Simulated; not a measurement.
# Os (P6_3/mmc): ballistic conductance, part 3 of 3

Is Os (P6_3/mmc) a good ballistic conductor?

unnamed code; plane-wave DFT, PBE, PAW files; ballistic transport by layer matching (Landauer), zero bias.

So far. Step 5 (Current along the normal of (102)): The ballistic conductance of the lead is 1.5e15 S/m², 29 % over the 1.1e15 S/m² of the last finished run.

### 8. Transmission mesh of span 40 Å

This rung of the mesh ladder takes 18×18 points.

Input file input.yaml:

```yaml
crystal:
  lattice:
    - [2.7341, 0.0, 0.0]
    - [-1.36705, 2.3678000565, 0.0]
    - [0.0, 0.0, 4.3197]
  atoms:
    - { symbol: Os, position: [0.6666666667, 0.3333333333, 0.25] }
    - { symbol: Os, position: [0.3333333333, 0.6666666667, 0.75] }
hamiltonian:
  xc: pbe
scf:
  occupations: { method: fermi_dirac, width: 0.1 }
kpoints:
  mp_grid: { grid: [17, 17, 9] }
output:
  transmission:
    leads: [[0, 0]]
    kmesh: [18, 18]
    e_range: [-0.27, 0.27]
    de: 0.036
```

The run is started by

```console
$ dft run input.yaml --threads 4 --pin off --max-ram 14336MiB --backend cpu --events-out ev --progress --plain --runs-dir out
```

Numbers of over 12 decimals in the logs are rounded to 6 here.

What it wrote:

```text
[...]
Crystal: 2 atoms, lattice volume = 27.965 Å³
Basis set: ecut = 420 eV, 537 PW (Γ)
Bands: 20, of which v1, the nominal top of the filled ones, is band 16 counted from 1 (15 counted from 0)
Symmetry: 24 space group operations
[...]
k-points: 165 of 2601
[...]
SCF iter   1: F=—  HF=-22769.094749 eV  |F-HF|=—  |Δ(HF+E_count)|=         —  Δρ=9.37e-3  dr2=8.66e-3  ethr=1.77e-3  ⟨swp⟩=4.7  Hψ=12837  notcnv=0
[...]
SCF iter   6: F=-22769.099304 eV  HF=-22769.099304 eV  |F-HF|=1.16e-10  |Δ(HF+E_count)|=  5.28e-10  Δρ=1.34e-6  dr2=2.50e-10  ethr=1.68e-11  ⟨swp⟩=1.0  Hψ=9307  notcnv=0
SCF 1 converged in 6 iterations: F = -22769.099304 eV  dr2 = 2.50e-10
[...]
transmission: 24 of 222 steps passed
transmission: 48 of 222 steps passed
[...]
transmission: 222 of 222 steps passed
SCF converged after 6 iterations
Free energy (F): -22769.099304 eV
[...]
Internal energy: -22769.059197 eV  (E = F + TS)
E sigma→0 (E₀):  -22769.079251 eV
Entropy (-TS):   -0.040107 eV (-20.053 meV/atom)
Fermi energy:    26.055005 eV
[...]
--- Band table (eV; the first three rows and the last of 165) ---
  k-point 0: bands = [... 12 lower, 23.2268, 23.8133, 23.8133, 24.4689, 24.4689, 26.0445, 27.7291, 27.7291]
  k-point 1: bands = [... 12 lower, 23.1362, 23.7115, 23.7115, 24.7038, 24.7038, 25.5411, 27.7505, 27.7505]
  k-point 2: bands = [... 12 lower, 22.8967, 23.4562, 23.4562, 24.4235, 25.2575, 25.2575, 27.7476, 27.7476]
  k-point 164: bands = [... 12 lower, 22.5571, 22.6109, 24.5472, 24.9136, 27.6560, 27.7742, 33.6587, 33.9857]
--- Transmission ---
  basis      : 55 plane waves across, 6 finite elements along
  points     : 37, standing for a mesh of 18 x 18
[...]
crystal 0  : Os2, at the sites [0, 0], period 4.3197 Å: whole cells are its period
[...]
filled         : 25.6 meV over the level at which it is neutral
    channels       : 1.225309e0 a spin
[...]
slowest decay  : 0.0800 /Å at (0.2778, 0.0556)
```

Run time: 7.4 s. Hardware: 4 threads of Arm Neoverse V1, shared host; peak memory 0.35 GiB.

The run finished with changed settings (output.transmission.kmesh = [18, 18]); it serves as a test.

### 9. Transmission mesh of span 130 Å: output.transmission.kmesh = [56, 56]

This rung of the mesh ladder takes 56×56 points.

input.yaml: that of step 8 with these lines changed.

```diff
@@ -17,3 +17,3 @@
     leads: [[0, 0]]
-    kmesh: [18, 18]
+    kmesh: [56, 56]
     e_range: [-0.27, 0.27]
```

What it wrote:

```text
[...]
Crystal: 2 atoms, lattice volume = 27.965 Å³
Basis set: ecut = 420 eV, 537 PW (Γ)
Bands: 20, of which v1, the nominal top of the filled ones, is band 16 counted from 1 (15 counted from 0)
Symmetry: 24 space group operations
[...]
k-points: 165 of 2601
[...]
SCF iter   1: F=—  HF=-22769.094749 eV  |F-HF|=—  |Δ(HF+E_count)|=         —  Δρ=9.37e-3  dr2=8.66e-3  ethr=1.77e-3  ⟨swp⟩=4.7  Hψ=12837  notcnv=0
[...]
SCF iter   6: F=-22769.099304 eV  HF=-22769.099304 eV  |F-HF|=1.16e-10  |Δ(HF+E_count)|=  5.28e-10  Δρ=1.34e-6  dr2=2.50e-10  ethr=1.68e-11  ⟨swp⟩=1.0  Hψ=9307  notcnv=0
SCF 1 converged in 6 iterations: F = -22769.099304 eV  dr2 = 2.50e-10
[...]
transmission: 174 of 1740 steps passed
transmission: 348 of 1740 steps passed
[...]
transmission: 1740 of 1740 steps passed
SCF converged after 6 iterations
Free energy (F): -22769.099304 eV
[...]
Internal energy: -22769.059197 eV  (E = F + TS)
E sigma→0 (E₀):  -22769.079251 eV
Entropy (-TS):   -0.040107 eV (-20.053 meV/atom)
Fermi energy:    26.055005 eV
[...]
--- Band table (eV; the first three rows and the last of 165) ---
  k-point 0: bands = [... 12 lower, 23.2268, 23.8133, 23.8133, 24.4689, 24.4689, 26.0445, 27.7291, 27.7291]
  k-point 1: bands = [... 12 lower, 23.1362, 23.7115, 23.7115, 24.7038, 24.7038, 25.5411, 27.7505, 27.7505]
  k-point 2: bands = [... 12 lower, 22.8967, 23.4562, 23.4562, 24.4235, 25.2575, 25.2575, 27.7476, 27.7476]
  k-point 164: bands = [... 12 lower, 22.5571, 22.6109, 24.5472, 24.9136, 27.6560, 27.7742, 33.6587, 33.9857]
--- Transmission ---
  basis      : 55 plane waves across, 6 finite elements along
  points     : 290, standing for a mesh of 56 x 56
[...]
crystal 0  : Os2, at the sites [0, 0], period 4.3197 Å: whole cells are its period
[...]
filled         : 1.5 meV over the level at which it is neutral
    channels       : 1.214605e0 a spin
[...]
slowest decay  : 0.0172 /Å at (0.2500, 0.2143)
```

Elapsed: 48 s, on 4 threads; peak memory 0.35 GiB; 2.9 min of CPU time.

Numbers from this step:

```yaml
free_energy: -22769.0993 eV
energy_at_zero_smearing: -22769.0793 eV
fermi_energy: 26.06 eV
cell_area: 6.474 Å²
ballistic_conductance_of_the_lead: 1.45e15 S/m²
estimated_errors_of_the_lead_s_conductance: 0, 2.2, 0 % (band edges, k-mesh, distance from neutral)
lead_conductance_per_cell: 1.211 G₀
```

Per spin. Open channels, zone mean, lead against energy, zero at the Fermi level:

```csv
energy (eV),"open channels, zone mean, lead"
-0.270,1.24
-0.234,1.25
-0.198,1.23
-0.162,1.22
-0.126,1.22
-0.090,1.20
-0.054,1.19
-0.018,1.23
0.018,1.21
0.054,1.20
0.090,1.19
0.126,1.18
0.162,1.17
0.198,1.20
0.234,1.20
0.270,1.20
```

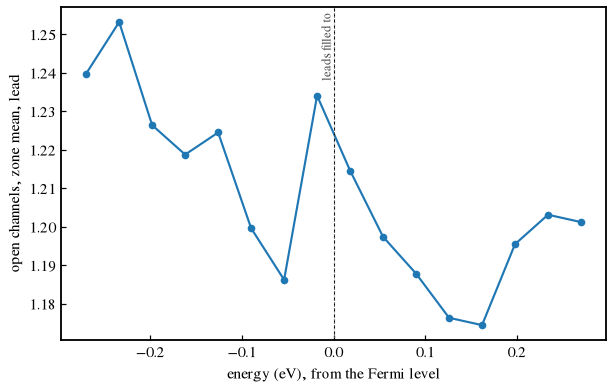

Open channels, zone mean, lead, plotted against energy.

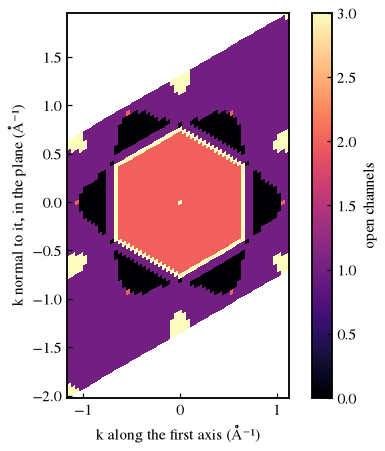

Open channels over k1 and k2. At -0.0180 eV from the Fermi level (the log's summary may quote the solved energy on the other side of it).

K parallel (0, 0); listed up to 1.5 Å⁻¹. Table of Im kz of the slowest decaying states by energy, zero at the Fermi level:

```csv
energy (eV),decay 1 (Å⁻¹),decay 2 (Å⁻¹),decay 3 (Å⁻¹),decay 4 (Å⁻¹)
-0.270,0.464,0.682,1.41,-
-0.234,0.465,0.686,1.40,-
-0.198,0.465,0.689,1.40,-
-0.162,0.466,0.693,1.40,-
-0.126,0.466,0.696,1.39,-
-0.090,0.466,0.700,1.39,-
-0.054,0.466,0.703,1.39,-
-0.018,0.466,0.707,1.38,-
0.018,0.0369,0.466,0.710,1.38
0.054,0.0552,0.466,0.714,1.38
0.090,0.0686,0.466,0.717,1.37
0.126,0.0796,0.465,0.720,1.37
0.162,0.0892,0.465,0.724,1.36
0.198,0.0977,0.464,0.727,1.36
0.234,0.105,0.463,0.730,1.36
0.270,0.113,0.462,0.734,1.35
```

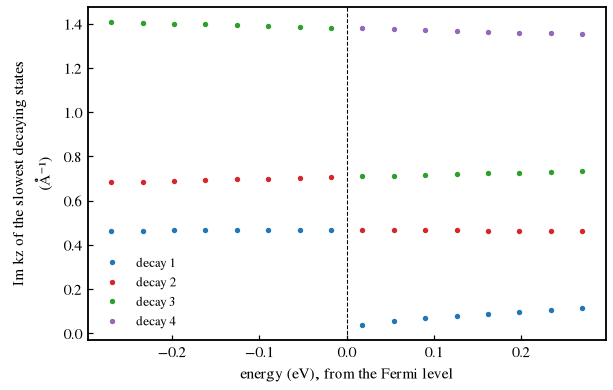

Im kz of the slowest decaying states against energy.

### 10. Conductance against the mesh

This step: plane-wave DFT, PBE, PAW files; ballistic transport by layer matching (Landauer), zero bias; conductance against the mesh across the current.

Ballistic conductance of the lead against span of the mesh:

```csv
span of the mesh (Å),ballistic conductance of the lead (S/m²)
20.0,1.4e15
40.0,1.5e15
80.0,1.4e15
130.0,1.4e15
```

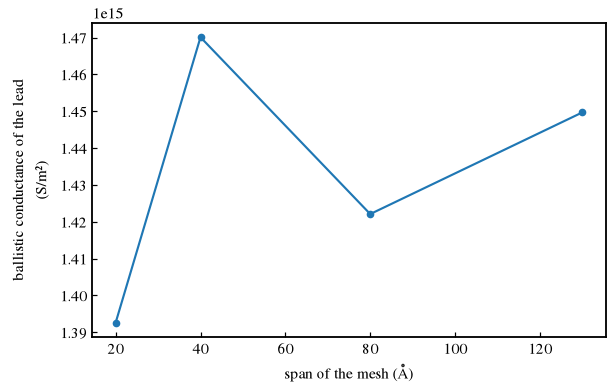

Ballistic conductance of the lead against span of the mesh.

### 11. Results

| Property | Result |
| --- | --- |
| Sharvin conductance along the normal of (001) | 1.4e15 S/m² |
| Sharvin conductance along the normal of (100) | 1.1e15 S/m² |
| Sharvin conductance along the normal of (102) | 1.5e15 S/m² |
| DOS at the Fermi level per atom | 0.596 states/eV an atom |
| r.m.s. Fermi speed | 8.1e5 m/s |
| resistivity × relaxation time | 6.7e-22 Ω m s |

In words: Os (P6_3/mmc) conducts ballistically at 1.1 to 1.5×10¹⁵ S/m², near copper's free-electron value, G0 k_F²/4π = 1.14×10¹⁵ S/m² for k_F = 1.36 Å⁻¹. The mean over these directions is 1.3×10¹⁵ S/m²; for a spherical Fermi surface 3/(4 G/A) would give ρλ = 5.6×10⁻¹⁶ Ω m², and narrow wires want a small ρλ. The best direction conducts 29 % more than the worst, well beyond the error estimate of up to 4.7 % for each. This Fermi surface has several sheets, so the spherical formula is a guide alone. With the measured resistivity, 8.1 µΩ cm at 273 K (CRC Handbook of Chemistry and Physics, 84th ed., 2003, Electrical Resistivity of Pure Metals), ρτ gives a relaxation time of 8.3 fs and a mean free path near 6.7 nm. A ballistic conductance counts channels; it says nothing of how often electrons scatter. Spin-orbit coupling is left out, which matters for Os.

[Logs are printed without paths, hosts, clocks, repeated set-up lines and the standing remarks that a program may print on its own settings, such as how far it seeks lower states.]

[Hosts, paths, dates, database ids (printed as entryN), source tags and the programs' standing remarks are cut or masked in the printed files.]
